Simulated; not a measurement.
# Locating the muon in RbMgF3

Positive muons stop in RbMgF3. The zero-field polarisation below is simulated for a site relaxed by PBE, from the dipoles of the nearest spin-1/2 nuclei alone.

Zero field, powder, muon with the nuclei of the cluster table alone, static positions. Muon polarisation, P(t) against time:

```csv
time (μs),"muon polarisation, P(t)"
0,1
1,0.133
2,0.673
3,0.221
4,0.300
5,0.435
6,0.217
7,0.620
8,0.339
9,0.555
10,0.354
11,0.513
12,0.262
13,0.708
14,0.133
15,0.643
```

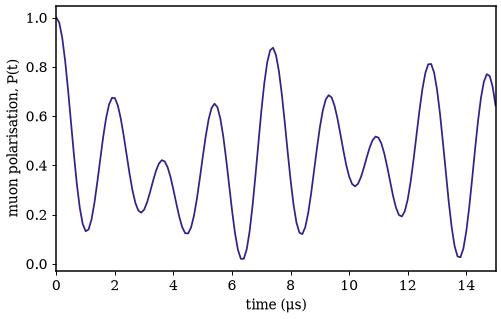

Muon polarisation, P(t) against time.

**Question.** Which nuclei are coupled to the muon, and how far away are they?

The cluster is ¹⁹F at 1.16 Å and ¹⁹F at 1.16 Å. The muon's nearest atoms: F 1.16 Å, F 1.16 Å, Mg 2.02 Å, Rb 2.46 Å. Other geometries may fit nearly as well.

Cost of the run (relaxation of atoms and fields at the nuclei, PBE, Rb4Mg4HF12, 21 atoms, charge +1, k-mesh 2×2×2, cutoff 420 eV): 74 s of wall time on 2 threads of Arm Neoverse V2, shared host.

[Logs are printed without paths, hosts, clocks, repeated set-up lines and the standing remarks that a program may print on its own settings, such as how far it seeks lower states.]

[Hosts, paths, dates, database ids (printed as entryN), source tags and the programs' standing remarks are cut or masked in the printed files.]
